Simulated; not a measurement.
# CH₃BrFIn: a few steps of dynamics

Aim: follow CH₃BrFIn for 30 steps with a Langevin thermostat (700 K) and see how far bonds stretch and how energy moves between motion and potential.

Method: revPBE/def2-SVP with D4 dispersion; program: unnamed code, Gaussian basis.

## 1. The geometry

The geometry comes from an earlier relaxation with PBE0-D4 in a triple-zeta def2 set; it is a stationary point, not always the lowest conformer. In takes the def2 core potential; no spin-orbit term is included.

SMILES `[CH3][In]([F])[Br]`, 7 atoms, charge 0, spin multiplicity 1.

Atoms are counted from 1 here; the program's logs count them from 0.

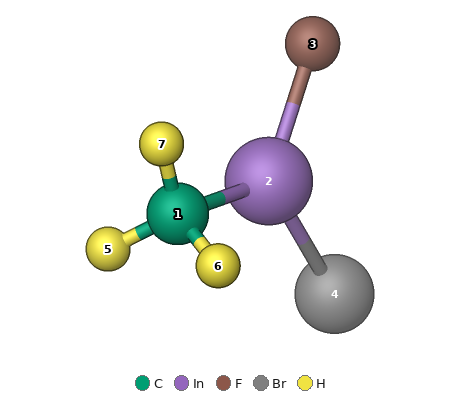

The geometry (carbon teal, indium purple, fluorine brown, bromine grey, hydrogen yellow); atoms are numbered from 1 in the order of the file.

Geometry (Å):

```xyz
7
CH3BrFIn
C    -0.33564    0.99531    0.40475
In    0.35448   -0.86497   -0.35339
F     2.26175   -1.20950   -0.55625
Br   -0.91482   -2.83239   -1.08963
H    -0.99676    1.45478   -0.32906
H    -0.88982    0.81812    1.32583
H     0.52080    1.63865    0.59777
```

## 2. Dynamics

The input, in.yaml:

```yaml
crystal:
  periodic: [false, false, false]
  atoms:
    - {symbol: C, position_ang: [-0.335637, 0.995310, 0.404745]}
    - {symbol: In, position_ang: [0.354482, -0.864970, -0.353391]}
    - {symbol: F, position_ang: [2.261747, -1.209500, -0.556250]}
    - {symbol: Br, position_ang: [-0.914815, -2.832386, -1.089632]}
    - {symbol: H, position_ang: [-0.996761, 1.454783, -0.329062]}
    - {symbol: H, position_ang: [-0.889817, 0.818118, 1.325827]}
    - {symbol: H, position_ang: [0.520801, 1.638655, 0.597773]}
basis:
  gaussian: {orbitals: def2-SVP}
hamiltonian: {xc: {name: revPBE}, dispersion: d4}
md: {timestep: 0.5 fs, n_steps: 30, ensemble: nvt_langevin, temperature: 700, initial_velocities: maxwell_boltzmann, friction: 0.01, seed: 37}
```

The run is started by

```
$ dft run in.yaml --threads 4 --pin off --events-out ev --progress --plain --max-ram 10444MiB
```

Standard output:

```text
Functional definition: revPBE
  name "revPBE"
  cite "Zhang & Yang, Phys. Rev. Lett. 80, 890 (1998) doi:10.1103/PhysRevLett.80.890"
  cite "Perdew, Burke & Ernzerhof, Phys. Rev. Lett. 77, 3865 (1996) doi:10.1103/PhysRevLett.77.3865"
  parameter kappa = 1.245
  parameter beta = 0.06672455060314922
  exchange = pbe_x(kappa = kappa, mu = beta*pi^2/3)
  correlation = pbe_c(beta = beta)
1141 factors; their error is unknown
mean field evaluation 1: about -78997.3480 eV, gradient 6.7e1 eV
mean field evaluation 2: about -78934.9519 eV, gradient 1.8e2 eV
mean field evaluation 4: about -79007.3158 eV, gradient 1.6e1 eV
mean field evaluation 8: about -79007.8184 eV, gradient 1.7e-1 eV
mean field evaluation 16: about -79007.7446 eV, gradient 2.3e-4 eV
mean field -79007.74463750 eV, -2903.4810620554 hartree, gradient 4.5e-5 eV, S^2 0.000000; 0 other end points of the search recorded, 0 dependent functions left out
the calculation of the forces begins
reference -79007.74469746 eV, -2903.4810642588 hartree; 37, 37 occupied and 64, 64 virtual orbitals, 1141 factors
md step     0: t =     0.00 fs  T =   600.0 K  F+E_penalty+E_count = -79008.06300068 eV  E_kin = 0.542892 eV  (27 SCF iters)
these checks for a lower state are left out or cut short: starts, cluster_reference, orbital_swaps, neighbouring_geometries, increment
1141 factors; their error is unknown
mean field -79007.74698152 eV, -2903.4811481964 hartree, gradient 1.6e-5 eV, S^2 0.000000; 0 other end points of the search recorded, 0 dependent functions left out
the calculation of the forces begins
reference -79007.74704146 eV, -2903.4811503991 hartree; 37, 37 occupied and 64, 64 virtual orbitals, 1141 factors
md step     1: t =     0.50 fs  T =   613.1 K  F+E_penalty+E_count = -79008.06519180 eV  E_kin = 0.554725 eV  (30 SCF iters, 3 dispersion substeps)
these checks for a lower state are left out or cut short: starts, cluster_reference, orbital_swaps, neighbouring_geometries, increment
1141 factors; their error is unknown
mean field evaluation 32: about -79007.7419 eV, gradient 1.6e-5 eV
mean field -79007.74188260 eV, -2903.4809608145 hartree, gradient 1.6e-5 eV, S^2 0.000000; 0 other end points of the search recorded, 0 dependent functions left out
the calculation of the forces begins
reference -79007.74194251 eV, -2903.4809630164 hartree; 37, 37 occupied and 64, 64 virtual orbitals, 1141 factors
md step     2: t =     1.00 fs  T =   601.0 K  F+E_penalty+E_count = -79008.05991160 eV  E_kin = 0.543800 eV  (30 SCF iters, 3 dispersion substeps)
[... from here on, the SCF cycles and remarks between the steps are left out ...]
md step     3: t =     1.50 fs  T =   586.0 K  F+E_penalty+E_count = -79008.05016023 eV  E_kin = 0.530239 eV  (30 SCF iters, 3 dispersion substeps)
md step     4: t =     2.00 fs  T =   589.4 K  F+E_penalty+E_count = -79008.03841681 eV  E_kin = 0.533279 eV  (30 SCF iters, 3 dispersion substeps)
md step     5: t =     2.50 fs  T =   565.1 K  F+E_penalty+E_count = -79008.02464970 eV  E_kin = 0.511347 eV  (30 SCF iters, 3 dispersion substeps)
md step     6: t =     3.00 fs  T =   547.0 K  F+E_penalty+E_count = -79008.01138580 eV  E_kin = 0.494900 eV  (30 SCF iters, 3 dispersion substeps)
md step     7: t =     3.50 fs  T =   555.3 K  F+E_penalty+E_count = -79007.99966424 eV  E_kin = 0.502430 eV  (30 SCF iters, 3 dispersion substeps)
md step     8: t =     4.00 fs  T =   531.7 K  F+E_penalty+E_count = -79007.98875204 eV  E_kin = 0.481062 eV  (30 SCF iters, 3 dispersion substeps)
md step     9: t =     4.50 fs  T =   532.1 K  F+E_penalty+E_count = -79007.97963709 eV  E_kin = 0.481471 eV  (30 SCF iters, 3 dispersion substeps)
md step    10: t =     5.00 fs  T =   534.1 K  F+E_penalty+E_count = -79007.97084416 eV  E_kin = 0.483282 eV  (30 SCF iters, 3 dispersion substeps)
md step    11: t =     5.50 fs  T =   520.1 K  F+E_penalty+E_count = -79007.95960313 eV  E_kin = 0.470583 eV  (30 SCF iters, 3 dispersion substeps)
md step    12: t =     6.00 fs  T =   495.0 K  F+E_penalty+E_count = -79007.94396070 eV  E_kin = 0.447851 eV  (30 SCF iters, 3 dispersion substeps)
md step    13: t =     6.50 fs  T =   446.2 K  F+E_penalty+E_count = -79007.92667229 eV  E_kin = 0.403742 eV  (30 SCF iters, 3 dispersion substeps)
md step    14: t =     7.00 fs  T =   410.8 K  F+E_penalty+E_count = -79007.91122806 eV  E_kin = 0.371743 eV  (30 SCF iters, 3 dispersion substeps)
md step    15: t =     7.50 fs  T =   412.3 K  F+E_penalty+E_count = -79007.89827326 eV  E_kin = 0.373053 eV  (30 SCF iters, 3 dispersion substeps)
md step    16: t =     8.00 fs  T =   432.6 K  F+E_penalty+E_count = -79007.88830709 eV  E_kin = 0.391412 eV  (30 SCF iters, 3 dispersion substeps)
md step    17: t =     8.50 fs  T =   406.9 K  F+E_penalty+E_count = -79007.88189270 eV  E_kin = 0.368166 eV  (30 SCF iters, 3 dispersion substeps)
md step    18: t =     9.00 fs  T =   424.6 K  F+E_penalty+E_count = -79007.87834935 eV  E_kin = 0.384177 eV  (28 SCF iters, 3 dispersion substeps)
md step    19: t =     9.50 fs  T =   405.7 K  F+E_penalty+E_count = -79007.87474780 eV  E_kin = 0.367130 eV  (30 SCF iters, 3 dispersion substeps)
md step    20: t =    10.00 fs  T =   383.0 K  F+E_penalty+E_count = -79007.86995387 eV  E_kin = 0.346546 eV  (30 SCF iters, 3 dispersion substeps)
md step    21: t =    10.50 fs  T =   369.7 K  F+E_penalty+E_count = -79007.86491595 eV  E_kin = 0.334555 eV  (30 SCF iters, 3 dispersion substeps)
md step    22: t =    11.00 fs  T =   342.4 K  F+E_penalty+E_count = -79007.86097438 eV  E_kin = 0.309832 eV  (30 SCF iters, 3 dispersion substeps)
md step    23: t =    11.50 fs  T =   335.6 K  F+E_penalty+E_count = -79007.85922422 eV  E_kin = 0.303696 eV  (30 SCF iters, 3 dispersion substeps)
md step    24: t =    12.00 fs  T =   356.1 K  F+E_penalty+E_count = -79007.86126001 eV  E_kin = 0.322225 eV  (31 SCF iters, 3 dispersion substeps)
md step    25: t =    12.50 fs  T =   376.8 K  F+E_penalty+E_count = -79007.86810239 eV  E_kin = 0.340973 eV  (31 SCF iters, 3 dispersion substeps)
md step    26: t =    13.00 fs  T =   414.2 K  F+E_penalty+E_count = -79007.87757880 eV  E_kin = 0.374748 eV  (31 SCF iters, 3 dispersion substeps)
md step    27: t =    13.50 fs  T =   453.9 K  F+E_penalty+E_count = -79007.88548713 eV  E_kin = 0.410712 eV  (30 SCF iters, 3 dispersion substeps)
md step    28: t =    14.00 fs  T =   488.6 K  F+E_penalty+E_count = -79007.89135677 eV  E_kin = 0.442138 eV  (31 SCF iters, 3 dispersion substeps)
md step    29: t =    14.50 fs  T =   537.7 K  F+E_penalty+E_count = -79007.89590240 eV  E_kin = 0.486529 eV  (30 SCF iters, 3 dispersion substeps)
these checks for a lower state are left out or cut short: starts, cluster_reference, orbital_swaps, neighbouring_geometries, increment
1141 factors; their error is unknown
mean field -79007.58644803 eV, -2903.4752486996 hartree, gradient 1.6e-5 eV, S^2 0.000000; 0 other end points of the search recorded, 0 dependent functions left out
the calculation of the forces begins
reference -79007.58650778 eV, -2903.4752508952 hartree; 37, 37 occupied and 64, 64 virtual orbitals, 1141 factors
1141 factors; their error is unknown
mean field evaluation 256: about -79007.6476 eV, gradient 2.5e0 eV
mean field -79007.58644803 eV, -2903.4752486996 hartree, gradient 1.6e-5 eV, S^2 0.000000; 1 other end points of the search recorded, 0 dependent functions left out
the calculation of the forces begins
reference -79007.58650778 eV, -2903.4752508952 hartree; 37, 37 occupied and 64, 64 virtual orbitals, 1141 factors
md step    30: t =    15.00 fs  T =   547.1 K  F+E_penalty+E_count = -79007.89818866 eV  E_kin = 0.495009 eV  (29 SCF iters, 3 dispersion substeps)
Total energy: -79007.89824840 eV, -2903.4867071519 hartree
Atom 0 at    -0.396301     1.163693     0.478960 Å, force     1.741161    -0.120740    -2.029253 eV/Å
Atom 1 at     0.335497    -0.841740    -0.316701 Å, force    -1.018072     0.518539     0.592040 eV/Å
Atom 2 at     2.227779    -1.273361    -0.596431 Å, force     0.648122     0.038140    -0.048300 eV/Å
Atom 3 at    -0.892354    -2.888079    -1.118542 Å, force    -0.123739     0.006402    -0.005882 eV/Å
Atom 4 at    -0.858594     1.570551    -0.466998 Å, force    -0.151295    -0.117755     0.797025 eV/Å
Atom 5 at    -1.016317     1.191751     1.374923 Å, force    -0.220862    -0.154502     0.277523 eV/Å
Atom 6 at     0.617989     1.668299     0.552373 Å, force    -0.875315    -0.170084     0.416847 eV/Å
Dipole moment:    -0.319402     0.729762     0.283182 e Å
```

It took 12 s on 4 threads of AMD EPYC 9R45, shared host.

## 3. The trajectory

Every 2 steps, with energies from the start:

```csv
time (fs),T (K),potential (meV),C1–In2 (Å)
0.0,600,0.0,2.124
1.0,601,3.1,2.138
2.0,589,24.6,2.152
3.0,547,51.6,2.167
4.0,532,74.2,2.182
5.0,534,92.2,2.196
6.0,495,119.0,2.210
7.0,411,151.8,2.223
8.0,433,174.7,2.235
9.0,425,184.7,2.246
10.0,383,193.0,2.256
11.0,342,202.0,2.264
12.0,356,201.7,2.270
13.0,414,185.4,2.275
14.0,489,171.6,2.278
15.0,547,164.8,2.278
```

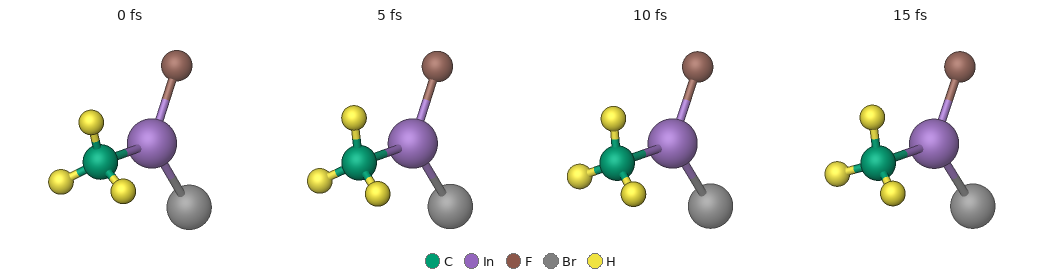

Four frames; sticks are those of the first frame.

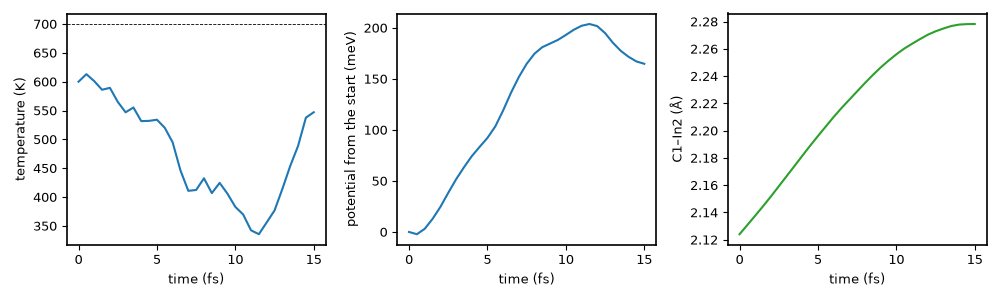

Temperature (the set value dashed), potential energy and the bond that swings most.

Positions (Å) and forces (eV/Å) at 15.0 fs:

```xyz
7

C    -0.396    1.164    0.479    1.741   -0.121   -2.029
In    0.335   -0.842   -0.317   -1.018    0.519    0.592
F     2.228   -1.273   -0.596    0.648    0.038   -0.048
Br   -0.892   -2.888   -1.119   -0.124    0.006   -0.006
H    -0.859    1.571   -0.467   -0.151   -0.118    0.797
H    -1.016    1.192    1.375   -0.221   -0.155    0.278
H     0.618    1.668    0.552   -0.875   -0.170    0.417
```

## 4. What came out

| quantity | value |
| --- | --- |
| length | 30 steps of 0.5 fs |
| temperature, first and last frame | 600, 547 K |
| temperature, second half | mean 418 K, from 336 to 547 K |
| swing of the potential | 206 meV |
| range of C1–In2 | 2.124 to 2.278 Å |

From 600 K at the start the temperature swings between 336 and 613 K: with 7 atoms it has no steady value yet; energy flows between kinetic and potential parts, and any thermostat adds or takes heat. The first value differs from the one set because the log counts other degrees of freedom than the draw of velocities did. C1–In2 swings most, by 0.15 Å; no bond breaks. A run of 15 fs gives no averages.
